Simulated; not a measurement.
# SrMgF₄: the ²⁵Mg central transition at 9.4 and 18.8 T

SrMgF₄ (space group Cmcm, No. 63). The field gradients at the nuclei come from a PBEsol calculation by the program. ²⁵Mg has spin 5/2. Drawn is its central transition under fast spinning, to second order in the quadrupolar coupling, with 4.7 ppm of broadening; dotted lines mark the isotropic shift.

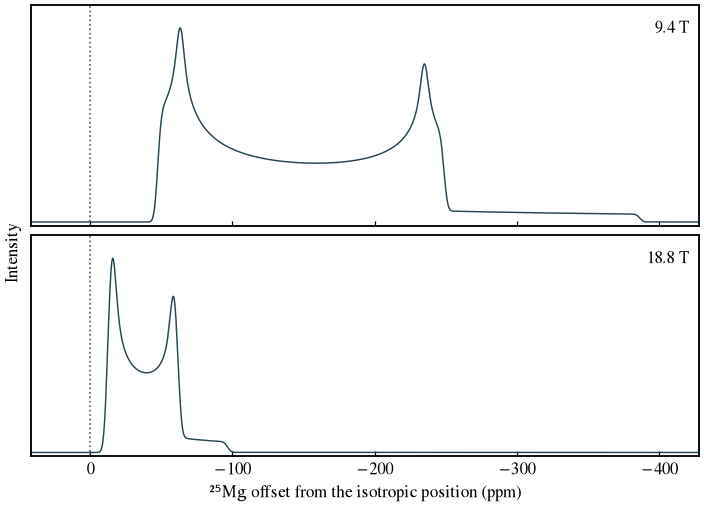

| site | neighbours | atoms in the computed cell | C_Q (MHz) | η |
| --- | --- | --- | --- | --- |
| Mg | six F at 1.92 to 2.05 Å | 2 | 3.93 | 0.07 |

The steps and horns of the line aren't separate sites; they belong to crystallites turned differently against the field. The second-order effect pulls the line to the right of its isotropic position, the centre of gravity of Mg by 154.6 ppm at 9.4 T and by 38.7 ppm at 18.8 T. In ppm it falls with the square of the field, so the line also narrows by the same factor, 4.0. The structure is taken as given: this run doesn't tell whether it is the form that the compound takes at room conditions.

The run (SCF and fields at the nuclei, PBEsol, SrMgF4, 12 atoms, k-mesh 4×4×3, cutoff 420 eV) took 2.1 s on 4 threads of Arm Neoverse V2, shared host.
